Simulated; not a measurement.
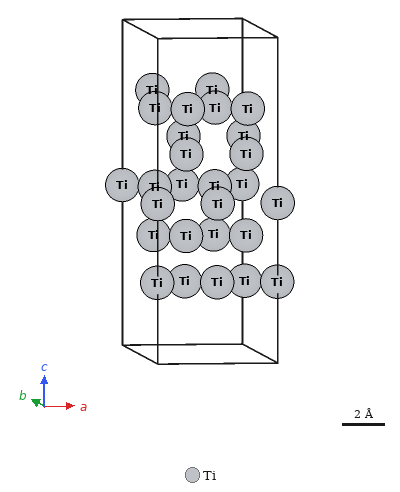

*The structure (spheres-only view of the 2 × 1 repeat of the cell, with the vacuum cut short, seen slightly off an axis).*

## Single-point calculation, with input and output: Ti

- system: Ti (slab, 10 atoms in the cell)
- method: DFT, PBEsol, plane waves, PAW, no spin polarisation

The structure derives from an entry of the Crystallography Open Database.

**Input file**
```yaml
crystal:
  lattice:
    - [2.9004352004, 0.0, 0.0]
    - [-1.4502176002, 5.2332195203, 0.0]
    - [0.0, 0.0, 24.1816343537]
  atoms:
    - { symbol: Ti, position: [0.7925728957, 0.5853970249, 0.3144382404] }
    - { symbol: Ti, position: [0.0646405722, 0.1295281838, 0.3296813476] }
    - { symbol: Ti, position: [0.3995174064, 0.7990622918, 0.4004059655] }
    - { symbol: Ti, position: [0.66991229, 0.3398511149, 0.4159210494] }
    - { symbol: Ti, position: [0.0187794808, 0.0376307367, 0.4930742956] }
    - { symbol: Ti, position: [0.2875598121, 0.5750477648, 0.5069256698] }
    - { symbol: Ti, position: [0.6364266054, 0.2728270141, 0.5840787765] }
    - { symbol: Ti, position: [0.90682146, 0.8136153288, 0.5995940213] }
    - { symbol: Ti, position: [0.2416985226, 0.4831501508, 0.6703185803] }
    - { symbol: Ti, position: [0.5137666146, 0.027281709, 0.6855620536] }
kpoints:
  mp_grid: { grid: [12, 7, 1] }
hamiltonian:
  xc: pbesol
scf:
  occupations: { method: gaussian, width: 0.1 }
output:
  forces: true
  eigenvalues: true
efield:
  axis: 3
  dipole_correction: true
  ramp_width: 0.04
accuracy: high
```

Command:
```bash
dft run input.yaml --threads 1 --pin off --max-ram 2560MiB --backend cpu --events-out ev --progress --plain --runs-dir out
```

**Output**
```
Engine: dft, x86_64-unknown-linux-gnu
Pseudopotentials: kind: paw
Pseudopotential: Ti, paw, valence charge 12, recommended cutoff 420 eV (normal), Ti.paw
Functional definition: PBEsol
  exchange = pbesol_x
  correlation = pbesol_c
Crystal: 10 atoms, lattice volume = 367.044 Å³
Basis set: ecut = 420 eV, 7117 PW (Γ), exchange–correlation on 48×90×384 points (8 copies of the dense FFT grid, shifted against one another)
Bands: 72, of which v1, the nominal top of the filled ones, is band 60 counted from 1 (59 counted from 0)
Symmetry: 1 space group operations
k-points: 43 of 84 (time reversal used)
Non-local potential: Ti, projectors of the file, l = 0: 3, l = 1: 2, l = 2: 3, l = 3: 1
PAW form: soft (Blöchl's): semilocal exchange-correlation on the pseudo side does not see the compensation charge
PAW frozen core: Ti, regenerated for the run's functional, and the local potential with it (the file was generated under x = pbe(κ = 0.804, μ = 0.2195149727645171), c = pbe(β = 0.06672455060314922))
PAW one-centre angular grid: Ti, 590 points (default); XC on 64 Gauss nodes
Initial density: superposition of atomic densities (neutral atoms: chi_scale 0, normalization atom), corrected by the library's trained network
Initial wavefunctions: pseudopotential atomic-orbital guess
Functional: x = pbesol(κ = 0.804, μ = 0.12345679012345678), c = pbesol(β = 0.046)
SCF iter   1: F=—  HF=-24735.028228 eV  |F-HF|=—  |Δ(HF+E_count)|=         —  Δρ=8.25e-3  dr2=5.35e-1  ethr=1.77e-3  p=0.000 e·Å  D=2.65e-7 V/Å  ΔV_dip=-0.00 eV  dr2_dipole=2.48e-7  V_vac-E_F(+/−)=4.05/4.05 eV  ⟨swp⟩=9.2  Hψ=14494  notcnv=0
efield: sawtooth ramp at fractional position 0.9800 (placed from the atoms, in the widest stretch of the axis that holds none; the zero of the levels goes with the place), width 0.0400; the density the first Hamiltonian is built on has a dipole p = 0.000 e·Å; the dipole correction subtracts the counter field D = 2.65e-7 V/Å, which shifts the + side's vacuum level by -0.00 eV against the − side's; the planar-averaged density in the ramp window peaks in size at 1.1e-4 e/Å³
preconditioner: auto → LDOS  [metal: Δε(μ)=0.002 eV  Ē_g=2.284 eV  σ=0.100 eV  W_gap=0.01  n_scr=58 (ndim 8)  ℏωp=12.3 eV  f_vac=0.479  D(μ)=15.75/eV (n_scr^D=132)  β→1.0]
SCF iter   2: F=—  HF=-24735.000029 eV  |F-HF|=—  |Δ(HF+E_count)|=   2.82e-2  Δρ=4.51e-3  dr2=1.20e-1  ethr=4.46e-4  p=-0.000 e·Å  D=-3.26e-6 V/Å  ΔV_dip=0.00 eV  dr2_dipole=3.70e-8  V_vac-E_F(+/−)=4.19/4.19 eV  ⟨swp⟩=2.2  Hψ=4842  notcnv=0  defer=104
SCF iter   3: F=—  HF=-24734.986808 eV  |F-HF|=—  |Δ(HF+E_count)|=   1.32e-2  Δρ=1.65e-3  dr2=2.55e-2  ethr=9.97e-5  p=0.000 e·Å  D=2.34e-6 V/Å  ΔV_dip=-0.00 eV  dr2_dipole=1.18e-10  V_vac-E_F(+/−)=4.15/4.15 eV  ⟨swp⟩=2.1  Hψ=4246  notcnv=0  defer=104
SCF iter   4: F=—  HF=-24734.985846 eV  |F-HF|=—  |Δ(HF+E_count)|=   9.62e-4  Δρ=4.90e-4  dr2=1.99e-3  ethr=2.12e-5  p=0.000 e·Å  D=5.94e-6 V/Å  ΔV_dip=-0.00 eV  dr2_dipole=1.31e-8  V_vac-E_F(+/−)=4.15/4.15 eV  ⟨swp⟩=2.0  Hψ=3441  notcnv=0  defer=104
SCF iter   5: F=—  HF=-24734.985707 eV  |F-HF|=—  |Δ(HF+E_count)|=   1.39e-4  Δρ=3.23e-4  dr2=1.01e-3  ethr=1.66e-6  p=0.000 e·Å  D=4.27e-6 V/Å  ΔV_dip=-0.00 eV  dr2_dipole=1.58e-8  V_vac-E_F(+/−)=4.13/4.13 eV  ⟨swp⟩=2.1  Hψ=3901  notcnv=0  defer=104
SCF iter   6: F=—  HF=-24734.985694 eV  |F-HF|=—  |Δ(HF+E_count)|=   1.31e-5  Δρ=6.28e-5  dr2=3.17e-5  ethr=8.43e-7  p=0.000 e·Å  D=4.20e-6 V/Å  ΔV_dip=-0.00 eV  dr2_dipole=1.41e-8  V_vac-E_F(+/−)=4.12/4.12 eV  ⟨swp⟩=2.0  Hψ=3402  notcnv=0  defer=104
SCF iter   7: F=—  HF=-24734.985820 eV  |F-HF|=—  |Δ(HF+E_count)|=   1.26e-4  Δρ=2.43e-5  dr2=4.37e-6  ethr=2.64e-8  p=0.000 e·Å  D=2.88e-6 V/Å  ΔV_dip=-0.00 eV  dr2_dipole=1.08e-9  V_vac-E_F(+/−)=4.12/4.12 eV  ⟨swp⟩=3.0  Hψ=4346  notcnv=0  defer=104
SCF iter   8: F=—  HF=-24734.985822 eV  |F-HF|=—  |Δ(HF+E_count)|=   2.10e-6  Δρ=1.54e-5  dr2=2.22e-6  ethr=3.64e-9  p=0.000 e·Å  D=1.98e-6 V/Å  ΔV_dip=-0.00 eV  dr2_dipole=1.89e-11  V_vac-E_F(+/−)=4.11/4.11 eV  ⟨swp⟩=3.1  Hψ=6063  notcnv=0  defer=104
SCF iter   9: F=—  HF=-24734.985822 eV  |F-HF|=—  |Δ(HF+E_count)|=   2.67e-7  Δρ=5.40e-6  dr2=3.78e-7  ethr=1.85e-9  p=0.000 e·Å  D=1.05e-6 V/Å  ΔV_dip=-0.00 eV  dr2_dipole=2.43e-11  V_vac-E_F(+/−)=4.11/4.11 eV  ⟨swp⟩=2.0  Hψ=3864  notcnv=0  defer=104
SCF iter  10: F=-24734.985822 eV  HF=-24734.985822 eV  |F-HF|=1.31e-8  |Δ(HF+E_count)|=   8.46e-8  Δρ=1.97e-6  dr2=3.31e-8  ethr=8.33e-11  p=0.000 e·Å  D=6.51e-7 V/Å  ΔV_dip=-0.00 eV  dr2_dipole=3.30e-14  V_vac-E_F(+/−)=4.11/4.11 eV  ⟨swp⟩=16.4  Hψ=12836  notcnv=0
SCF 1 converged in 10 iterations: F = -24734.985822 eV  dr2 = 3.31e-8
  greatest PAW one-centre occupation: 0.999 electrons in one spin orbital (limit 2), on the Ti atom at site 3 (counted from 0), in its partial waves of l = 0
```

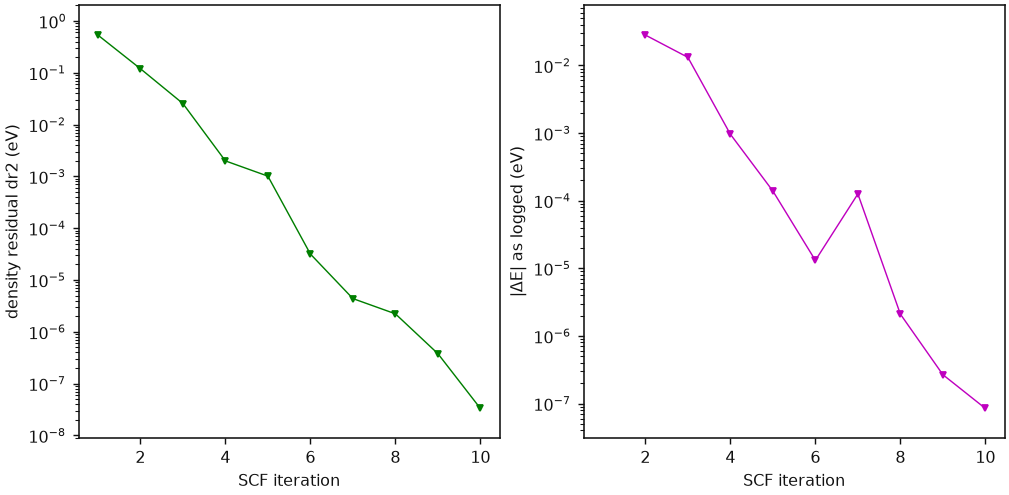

*Convergence of the self-consistent field: density residual dr2 and size of the energy change against the SCF iteration.*

The residual falls at every step.

```
SCF converged after 10 iterations
Free energy (F): -24734.985822 eV
Harris-Foulkes:  -24734.985822 eV  (|F-HF|=1.31e-8)
Internal energy: -24734.896484 eV  (E = F + TS)
E sigma→0 (E₀):  -24734.941153 eV
Entropy (-TS):   -0.089338 eV (-8.934 meV/atom)
Fermi energy:    4.183514 eV
Dipole field:    D = 0.000001 V/Å  (p = 0.000002 e·Å, saw-weighted, corrected)
Work function:   Φ+ = 4.1106 eV   Φ− = 4.1106 eV
Levels:          The Fermi level and band energies are counted from a zero that moves with the ramp; work functions are not
--- Per-component energies (eV) ---
  E_band       = -2654.947698
  E_kinetic    = 2726.960976
  E_local      = -115391.932149  (includes V_loc(G=0)·N_el)
  E_nonlocal   = 98.602741
  E_hartree    = 56416.265375
  E_xc         = -964.539407
  E_vxc        = -1211.774905  (∫ρ·V_xc dr)
  E_paw        = -10227.471028  (= ΣΔE_a)
  E_vpaw       = -1709.307992  (= ΣTr[D̂ρ^β])
  E_aug_tail   = 0.001129  (compensation charges beyond the density's cutoff)
  E_efield     = 0.000000  (sawtooth field / dipole correction)
  E_vefield    = 0.000000  (∫n·V_field dr)
  E_ewald      = 42605.822037
  E_core_change = 1.393843  (= ΣΔE_core)
  E_smearing   = -0.089338  (= −TS)
  E_closure    = 0.000000  (closes the sum)
  Σ components = -24734.985822   (vs F -24734.985822, Δ=0.00e0)
--- Forces (eV/Å), atoms counted from 1 ---
  atom   1  Ti    -0.00004730    -0.00288485     0.00213214
  atom   2  Ti    -0.00004887     0.00480496    -0.00302820
  atom   3  Ti     0.00004791    -0.00908315    -0.00952620
  atom   4  Ti     0.00006998     0.00461786    -0.00426374
  atom   5  Ti     0.00005976    -0.00101029    -0.00127696
  atom   6  Ti    -0.00006128     0.00100521     0.00127965
  atom   7  Ti    -0.00006845    -0.00463285     0.00428314
  atom   8  Ti    -0.00004776     0.00911455     0.00953776
  atom   9  Ti     0.00004892    -0.00481104     0.00303531
  atom  10  Ti     0.00004671     0.00287930    -0.00217550
  max |Σ_I F_I| component: 2.59e-6 eV/Å
--- Band table (eV; the first three rows and the last of 43) ---
  k-point 0: bands = ["-52.3824", "-52.3812", "-52.2656", "-52.2463", "-52.2375", "-52.1552", "-52.1445", "-52.1305", "-52.0584", "-52.0528", "-29.0428", "-29.0137", "-28.9626", "-28.9619", "-28.9282", "-28.9114", "-28.8998", "-28.7094", "-28.6443", "-28.5958", "-28.5518", "-28.5517", "-28.4616", "-28.4231", "-28.4205", "-28.4196", "-28.4077", "-28.3915", "-28.3868", "-28.3754", "-28.3582", "-28.3413", "-28.3192", "-28.3069", "-28.3055", "-28.2456", "-28.2297", "-28.2073", "-28.2034", "-28.1773", "-1.7655", "-0.9623", "0.1222", "1.0686", "1.4776", "1.5783", "1.6911", "1.9262", "2.1504", "2.4033", "3.1357", "3.1493", "3.3386", "3.4532", "3.7783", "3.8955", "4.1102", "4.2066", "4.2206", "4.4034", "4.5305", "4.8701", "4.8832", "5.0303", "5.1100", "5.1556", "5.1627", "5.2078", "5.3594", "5.3634", "5.3930", "5.5397"]
  k-point 1: bands = ["-52.3792", "-52.3782", "-52.2634", "-52.2494", "-52.2385", "-52.1584", "-52.1457", "-52.1298", "-52.0599", "-52.0524", "-29.0282", "-29.0029", "-28.9622", "-28.9387", "-28.9059", "-28.9025", "-28.8662", "-28.7096", "-28.6580", "-28.6031", "-28.5565", "-28.5558", "-28.4920", "-28.4537", "-28.4299", "-28.4248", "-28.4131", "-28.3899", "-28.3790", "-28.3683", "-28.3462", "-28.3434", "-28.3107", "-28.3104", "-28.3008", "-28.2646", "-28.2311", "-28.2284", "-28.2044", "-28.1799", "-1.6306", "-0.8346", "0.2377", "1.1580", "1.4534", "1.4750", "1.5930", "1.8694", "2.1371", "2.3903", "2.9615", "3.2765", "3.3881", "3.4212", "3.6642", "3.8727", "4.0793", "4.1569", "4.2459", "4.3717", "4.5977", "4.7212", "4.8856", "4.9616", "4.9965", "5.0645", "5.1293", "5.1718", "5.1992", "5.3333", "5.3682", "5.4210"]
  k-point 2: bands = ["-52.3713", "-52.3707", "-52.2622", "-52.2571", "-52.2347", "-52.1726", "-52.1428", "-52.1288", "-52.0633", "-52.0518", "-29.0052", "-28.9780", "-28.9273", "-28.8842", "-28.8660", "-28.8460", "-28.8071", "-28.7194", "-28.6753", "-28.6166", "-28.5660", "-28.5644", "-28.5606", "-28.5150", "-28.4792", "-28.4412", "-28.4043", "-28.4025", "-28.3862", "-28.3553", "-28.3308", "-28.3235", "-28.3174", "-28.3091", "-28.2953", "-28.2915", "-28.2775", "-28.2352", "-28.2066", "-28.1869", "-1.2396", "-0.4690", "0.5612", "0.8779", "1.2142", "1.4040", "1.5821", "1.9262", "2.0896", "2.3548", "2.7982", "3.0835", "3.2710", "3.5110", "3.6505", "3.7847", "3.9453", "4.0777", "4.2103", "4.3000", "4.5033", "4.6337", "4.7743", "4.8926", "4.9147", "4.9320", "4.9955", "5.0836", "5.1500", "5.1997", "5.2185", "5.2256"]
  k-point 42: bands = ["-52.3123", "-52.3123", "-52.2097", "-52.2097", "-52.1672", "-52.1415", "-52.1026", "-52.1004", "-52.0345", "-52.0342", "-29.0023", "-28.9921", "-28.9583", "-28.9385", "-28.9276", "-28.9196", "-28.8685", "-28.8402", "-28.8181", "-28.7840", "-28.7112", "-28.7057", "-28.6475", "-28.6329", "-28.6276", "-28.5803", "-28.5110", "-28.5079", "-28.4844", "-28.4795", "-28.4573", "-28.4298", "-28.4102", "-28.3901", "-28.3763", "-28.3639", "-28.3468", "-28.3241", "-28.3115", "-28.2916", "1.5867", "1.7535", "1.7710", "1.8616", "2.0322", "2.1624", "2.2253", "2.2862", "2.4303", "2.6127", "2.6698", "2.8338", "3.1087", "3.2734", "3.2963", "3.4142", "3.4269", "3.6361", "3.8174", "4.0635", "4.2442", "4.3562", "4.5681", "4.6305", "4.7104", "4.8425", "5.0125", "5.0482", "5.0874", "5.2422", "5.4799", "5.6188"]
```

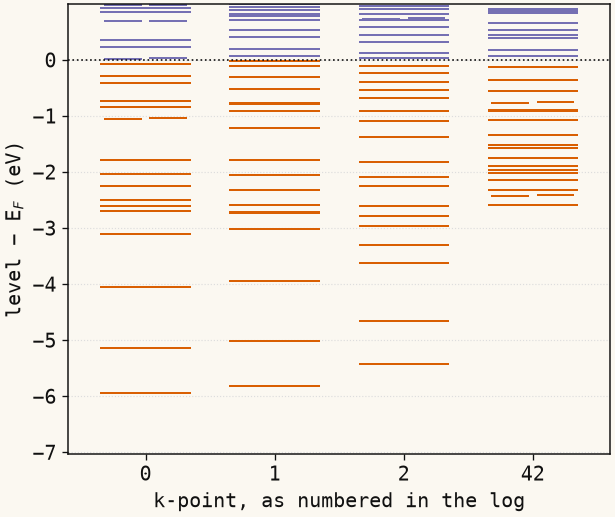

*Kohn–Sham levels near the Fermi level (dotted) at the few k-points that the log prints; levels within 0.02 eV of each other stand side by side.*

The system is metallic on the full mesh.

**Results in brief**

| quantity | value |
| --- | --- |
| outcome | converged |
| electrons treated | 120 |
| free energy | −24734.9858 eV |
| Fermi energy | 4.184 eV |
| gap on the k-point mesh | none (metallic) |
| largest force (length of the vector) | 0.013 eV/Å |
| hardware | 1 thread of Intel Xeon (Sapphire Rapids), 32 GiB of memory available, shared host |
| wall time | 87 s |
| peak memory | 1.1 GiB |

**Remarks**

Settings chosen away from the usual ones: accuracy set to high; basis.ecutwfc removed.
